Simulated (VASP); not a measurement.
# Density of states of BP

BP (space group F4̄3m, No. 216), with a = 4.490 Å. Calculated in VASP with the LDA functional (15 × 15 × 15 k-points). The cell was relaxed with LDA. Zero is the top of the valence band.

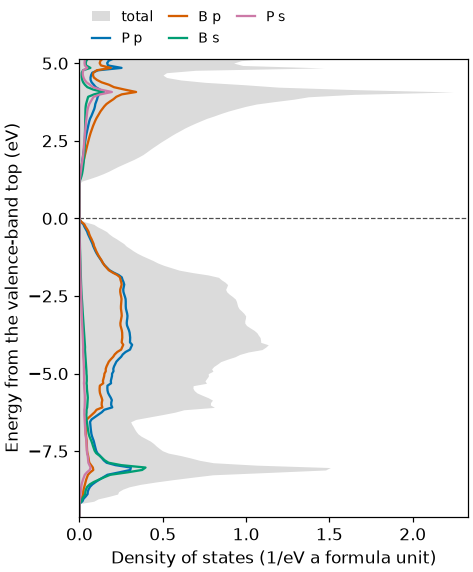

Between 0 and 1.15 eV the mesh has no states: that is the gap. The filled states reach without a break from zero down to about −9.1 eV and hold 6 electrons a formula unit. The run's other 2 electrons a formula unit lie deeper. Gaps from LDA tend to fall short of measured ones. What lies between the atoms' spheres is in the total alone.

Measured cost: 10 s on 2 MPI ranks of Intel Xeon Platinum 8488C (Sapphire Rapids), shared host (VASP, SCF and DOS, LDA, BP, 2 atoms, k-mesh 15×15×15, cutoff 420 eV).
